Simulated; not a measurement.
## Single-point calculation, with input and output: Rh

The run: single-point calculation of Rh (Fm-3m, 8 atoms in the cell). Method and program: DFT PBE, scalar-relativistic, plane waves, PAW, no spin polarisation.

The structure derives from an entry of the Crystallography Open Database. It belongs to a series of runs on one base structure; here: the host in the larger cell, on the changed cell's mesh. Figures and captions count atoms from 1; the log counts them from 0 in places.

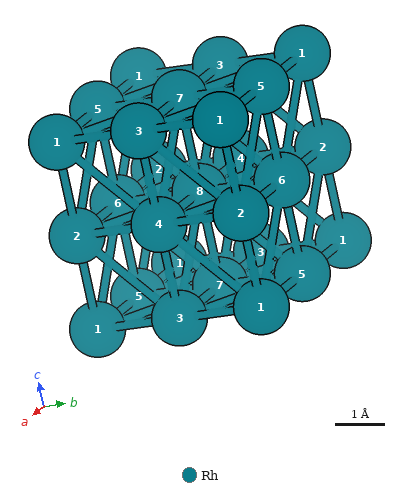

**Figure 1.** The structure as given in the input (ball-and-stick view of the cell of the calculation, seen slightly off an axis; atoms are numbered from 1 in the order of the input).

Input file
```yaml
crystal:
  lattice:
    - [0.0, 3.8303804066, 3.8303804066]
    - [3.8303804066, 0.0, 3.8303804066]
    - [3.8303804066, 3.8303804066, 0.0]
  atoms:
    - { symbol: Rh, position: [0.0, 0.0, 0.0] }
    - { symbol: Rh, position: [0.0, 0.0, 0.5] }
    - { symbol: Rh, position: [0.0, 0.5, 0.0] }
    - { symbol: Rh, position: [0.0, 0.5, 0.5] }
    - { symbol: Rh, position: [0.5, 0.0, 0.0] }
    - { symbol: Rh, position: [0.5, 0.0, 0.5] }
    - { symbol: Rh, position: [0.5, 0.5, 0.0] }
    - { symbol: Rh, position: [0.5, 0.5, 0.5] }
basis:
  ecutwfc: 420
kpoints:
  mp_grid: { grid: [8, 8, 8] }
hamiltonian:
  xc: pbe
scf:
  occupations: { method: gaussian, width: 0.1 }
output:
  forces: true
  stress: true
  eigenvalues: true
```

Hardware: 2 threads of Arm Neoverse V2, 24 GiB of memory available, shared host.

Command:
```bash
dft run input.yaml --threads 2 --pin off --max-ram 5120MiB --backend cpu --events-out ev --progress --plain --runs-dir out
```

Output
```
Engine: dft, aarch64-unknown-linux-gnu
Pseudopotentials: kind: paw
Pseudopotential: Rh, paw, valence charge 17, recommended cutoff 420 eV (normal), Rh.paw
Functional definition: PBE
  parameter kappa = 0.804
  parameter beta = 0.06672455060314922
  exchange = pbe_x(kappa = kappa, mu = beta*pi^2/3)
  correlation = pbe_c(beta = beta)
Crystal: 8 atoms, lattice volume = 112.397 Å³
Basis set: ecut = 420 eV, 2133 PW (Γ), exchange–correlation on 80×80×80 points (8 copies of the dense FFT grid, shifted against one another)
Bands: 82, of which v1, the nominal top of the filled ones, is band 68 counted from 1 (67 counted from 0)
Symmetry: 384 space group operations
Space group: Fm-3m (ITA 225), of the structure as read, at distance tolerance 4.8e-5 Å
k-points: 29 of 512
Non-local potential: Rh, projectors of the file, l = 0: 3, l = 1: 2, l = 2: 2, l = 3: 1
PAW form: soft (Blöchl's): semilocal exchange-correlation on the pseudo side does not see the compensation charge
PAW one-centre angular grid: Rh, 590 points (default); XC on 64 Gauss nodes
Initial density: superposition of atomic densities (neutral atoms: chi_scale 0, normalization atom), corrected by the library's trained network
Initial wavefunctions: pseudopotential atomic-orbital guess
Functional: x = pbe(κ = 0.804, μ = 0.2195149727645171), c = pbe(β = 0.06672455060314922)
SCF iter   1: F=—  HF=-51223.131668 eV  |F-HF|=—  |Δ(HF+E_count)|=         —  Δρ=2.87e-3  dr2=2.91e-3  ethr=1.77e-3  ⟨swp⟩=5.2  Hψ=7547  notcnv=0  defer=35
preconditioner: auto → Kerker (q_TF=auto, 2.816 Å⁻¹)  [metal: Δε(μ)=0.004 eV  Ē_g=6.344 eV  σ=0.100 eV  W_gap=0.02  n_scr=50 (ndim 8)  ℏωp=29.7 eV  f_vac=0.000  D(μ)=12.40/eV (n_scr^D=168)]
SCF iter   2: F=—  HF=-51223.135737 eV  |F-HF|=—  |Δ(HF+E_count)|=   4.07e-3  Δρ=1.55e-3  dr2=6.82e-4  ethr=2.14e-6  ⟨swp⟩=2.9  Hψ=4856  notcnv=0  defer=38
SCF iter   3: F=—  HF=-51223.136357 eV  |F-HF|=—  |Δ(HF+E_count)|=   6.20e-4  Δρ=3.20e-4  dr2=5.96e-5  ethr=5.01e-7  ⟨swp⟩=2.1  Hψ=3309  notcnv=0  defer=38
SCF iter   4: F=—  HF=-51223.136322 eV  |F-HF|=—  |Δ(HF+E_count)|=   3.53e-5  Δρ=6.58e-5  dr2=2.53e-6  ethr=4.38e-8  ⟨swp⟩=2.0  Hψ=2956  notcnv=0  defer=38
SCF iter   5: F=—  HF=-51223.136322 eV  |F-HF|=—  |Δ(HF+E_count)|=   4.22e-7  Δρ=1.20e-5  dr2=1.07e-7  ethr=1.86e-9  ⟨swp⟩=2.0  Hψ=3188  notcnv=0  defer=38
SCF iter   6: F=-51223.136323 eV  HF=-51223.136323 eV  |F-HF|=1.37e-9  |Δ(HF+E_count)|=   2.96e-8  Δρ=2.77e-6  dr2=5.49e-9  ethr=7.35e-11  ⟨swp⟩=7.8  Hψ=7644  notcnv=0
SCF 1 converged in 6 iterations: F = -51223.136323 eV  dr2 = 5.49e-9
  greatest PAW one-centre occupation: 1.000 electrons in one spin orbital (limit 2), on the Rh atom at site 7 (counted from 0), in its partial waves of l = 0
```

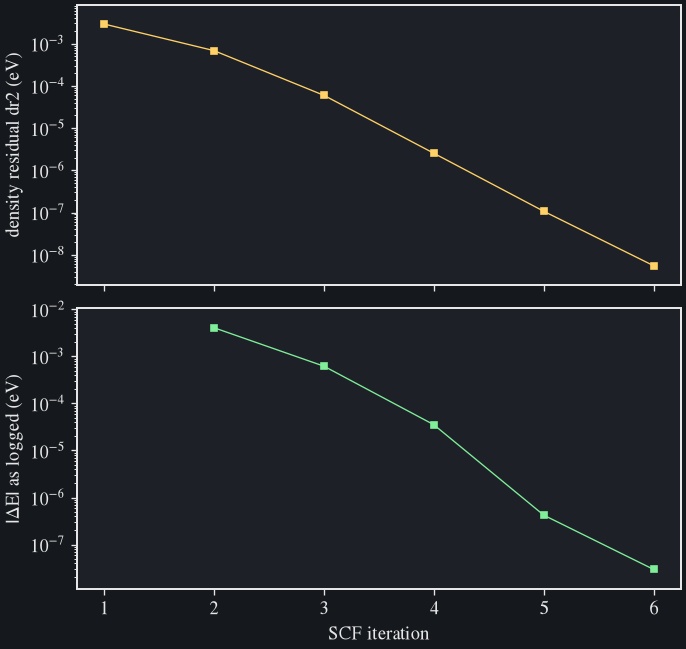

**Figure 2.** Convergence of the self-consistent field: density residual dr2 and size of the energy change against the SCF iteration. The residual falls at every step.

```
SCF converged after 6 iterations
Free energy (F): -51223.136323 eV
Harris-Foulkes:  -51223.136323 eV  (|F-HF|=1.37e-9)
Internal energy: -51223.074355 eV  (E = F + TS)
E sigma→0 (E₀):  -51223.105339 eV
Entropy (-TS):   -0.061968 eV (-7.746 meV/atom)
Fermi energy:    21.768514 eV
--- Per-component energies (eV) ---
  E_band       = -753.968411
  E_kinetic    = 4582.568770
  E_local      = -12718.816300  (includes V_loc(G=0)·N_el)
  E_nonlocal   = 2836.433275
  E_hartree    = 4470.562778
  E_xc         = -1774.106993
  E_vxc        = -2227.077818  (∫ρ·V_xc dr)
  E_paw        = -28694.921530  (= ΣΔE_a)
  E_vpaw       = -2168.217067  (= ΣTr[D̂ρ^β])
  E_aug_tail   = 0.007082  (compensation charges beyond the density's cutoff)
  E_ewald      = -19924.801437
  E_smearing   = -0.061968  (= −TS)
  E_closure    = -0.000000  (closes the sum)
  Σ components = -51223.136323   (vs F -51223.136323, Δ=0.00e0)
--- Forces (eV/Å), atoms counted from 1 ---
  atom   1  Rh     0.00000000    -0.00000000    -0.00000000
  atom   2  Rh     0.00000000    -0.00000000     0.00000000
  atom   3  Rh     0.00000000    -0.00000000     0.00000000
  atom   4  Rh     0.00000000    -0.00000000     0.00000000
  atom   5  Rh     0.00000000     0.00000000    -0.00000000
  atom   6  Rh     0.00000000    -0.00000000     0.00000000
  atom   7  Rh     0.00000000    -0.00000000    -0.00000000
  atom   8  Rh     0.00000000    -0.00000000     0.00000000
  max |Σ_I F_I| component: 9.58e-28 eV/Å
--- Stress (GPa, compression-positive) ---
       -0.006587      -0.000000      -0.000000
        0.000000      -0.006587       0.000000
        0.000000      -0.000000      -0.006587
  P = ⅓ Tr σ = -0.0066 GPa (-0.066 kbar)
--- Band table (eV; the first three rows and the last of 29) ---
  k-point 0: bands = ["-57.0340", "-56.9311", "-56.9311", "-56.9311", "-56.9311", "-56.8974", "-56.8974", "-56.8974", "-25.2102", "-25.2102", "-25.2102", "-25.2102", "-25.1707", "-25.1707", "-25.1707", "-24.7797", "-24.7797", "-24.7797", "-24.7797", "-24.7797", "-24.7797", "-24.6240", "-24.6240", "-24.6240", "-24.6240", "-24.6240", "-24.6240", "-24.6240", "-24.6240", "-24.5294", "-24.5294", "-24.5294", "13.9721", "15.6598", "15.6598", "15.6598", "15.8348", "15.8348", "15.8348", "15.8348", "16.0206", "16.0206", "16.0206", "18.7262", "18.7262", "18.7262", "18.7262", "18.7262", "18.7262", "18.7262", "18.7262", "18.8004", "18.8004", "18.8004", "20.8169", "20.8169", "22.2983", "22.2983", "22.2983", "22.3282", "22.3282", "22.3282", "22.3282", "22.3282", "22.3282", "22.3282", "22.3282", "22.5303", "22.5303", "22.5303", "22.5303", "22.7305", "22.7305", "22.7305", "22.7305", "22.7305", "22.7305", "25.0142", "25.0142", "25.0142", "30.1954", "30.1954"]
  k-point 1: bands = ["-57.0301", "-56.9350", "-56.9298", "-56.9298", "-56.9298", "-56.8987", "-56.8987", "-56.8987", "-25.1991", "-25.1991", "-25.1991", "-25.1850", "-25.1580", "-25.1580", "-25.1580", "-24.7887", "-24.7887", "-24.7887", "-24.7739", "-24.7739", "-24.7739", "-24.6402", "-24.6402", "-24.6402", "-24.6300", "-24.6300", "-24.6300", "-24.6204", "-24.6204", "-24.5561", "-24.5330", "-24.5330", "14.1263", "15.7581", "15.7581", "15.7581", "15.8696", "15.9494", "15.9494", "15.9494", "16.1104", "16.1104", "16.1104", "18.6255", "18.6255", "18.6255", "18.7337", "18.7668", "18.7668", "18.8340", "18.8340", "18.8340", "18.8601", "18.8601", "20.7843", "20.7843", "21.2449", "21.2449", "21.2449", "21.9533", "22.1637", "22.1637", "22.1637", "22.1867", "22.1867", "22.1867", "22.1987", "22.1987", "22.3364", "22.3364", "22.3364", "22.6537", "22.6537", "22.6537", "23.6047", "23.6047", "23.6047", "25.3670", "25.3670", "25.3670", "30.2569", "30.2569"]
  k-point 2: bands = ["-57.0190", "-56.9463", "-56.9262", "-56.9262", "-56.9262", "-56.9023", "-56.9023", "-56.9023", "-25.1687", "-25.1687", "-25.1687", "-25.1257", "-25.1257", "-25.1257", "-25.1131", "-24.8102", "-24.8102", "-24.8102", "-24.7572", "-24.7572", "-24.7572", "-24.6850", "-24.6850", "-24.6850", "-24.6470", "-24.6470", "-24.6470", "-24.6318", "-24.6103", "-24.6103", "-24.5434", "-24.5434", "14.5632", "15.9487", "16.0175", "16.0175", "16.0175", "16.2530", "16.2530", "16.2530", "16.3942", "16.3942", "16.3942", "18.3655", "18.3655", "18.3655", "18.5760", "18.8790", "18.8790", "19.0092", "19.0092", "19.1504", "19.1504", "19.1504", "20.1515", "20.1515", "20.1515", "20.7132", "20.7229", "20.7229", "21.1303", "21.1303", "21.1303", "21.7003", "21.7003", "21.7003", "21.8523", "21.8523", "22.3601", "22.3601", "22.3601", "22.5586", "22.5586", "22.5586", "24.6689", "24.6689", "24.6689", "25.8751", "25.8751", "25.8751", "30.4696", "30.4696"]
  k-point 28: bands = ["-56.9557", "-56.9557", "-56.9557", "-56.9557", "-56.9072", "-56.9072", "-56.9072", "-56.9072", "-25.0195", "-25.0195", "-25.0195", "-25.0195", "-24.9340", "-24.9340", "-24.9340", "-24.9340", "-24.9311", "-24.9311", "-24.9311", "-24.9311", "-24.7099", "-24.7099", "-24.7099", "-24.7099", "-24.7033", "-24.7033", "-24.7033", "-24.7033", "-24.6198", "-24.6198", "-24.6198", "-24.6198", "16.8339", "16.8339", "16.8339", "16.8339", "17.3486", "17.3486", "17.3486", "17.3486", "17.5253", "17.5253", "17.5253", "17.5253", "17.9099", "17.9099", "17.9099", "17.9099", "18.1323", "18.1323", "18.1323", "18.1323", "18.8124", "18.8124", "18.8124", "18.8124", "20.3700", "20.3700", "20.3700", "20.3700", "20.5506", "20.5506", "20.5506", "20.5506", "20.5608", "20.5608", "20.5608", "20.5608", "21.8890", "21.8890", "21.8890", "21.8890", "22.5577", "22.5577", "22.5577", "22.5577", "27.7222", "27.7222", "27.7222", "27.7222", "32.6970", "32.6970"]
```

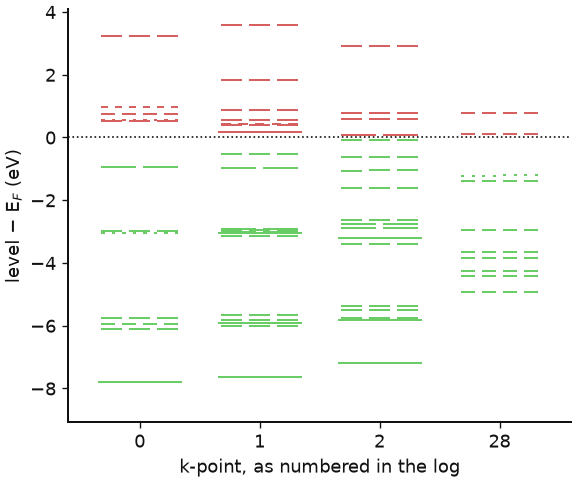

**Figure 3.** Kohn–Sham levels near the Fermi level (dotted) at the few k-points that the log prints; levels within 0.02 eV of each other stand side by side. The system is metallic on the full mesh.

Key numbers

```json
{"quantity": "outcome", "value": "converged"}
{"quantity": "space group (tolerance 0.01 Å)", "value": "Fm-3m (225)"}
{"quantity": "electrons treated", "value": "136"}
{"quantity": "free energy", "value": "−51223.1363 eV"}
{"quantity": "Fermi energy", "value": "21.769 eV"}
{"quantity": "gap on the k-point mesh", "value": "none (metallic)"}
{"quantity": "pressure", "value": "−0.01 GPa"}
{"quantity": "largest force (length of the vector)", "value": "under 0.001 eV/Å"}
{"quantity": "wall time", "value": "5.1 s (CPU time 10 s)"}
{"quantity": "peak memory", "value": "0.52 GiB"}
```
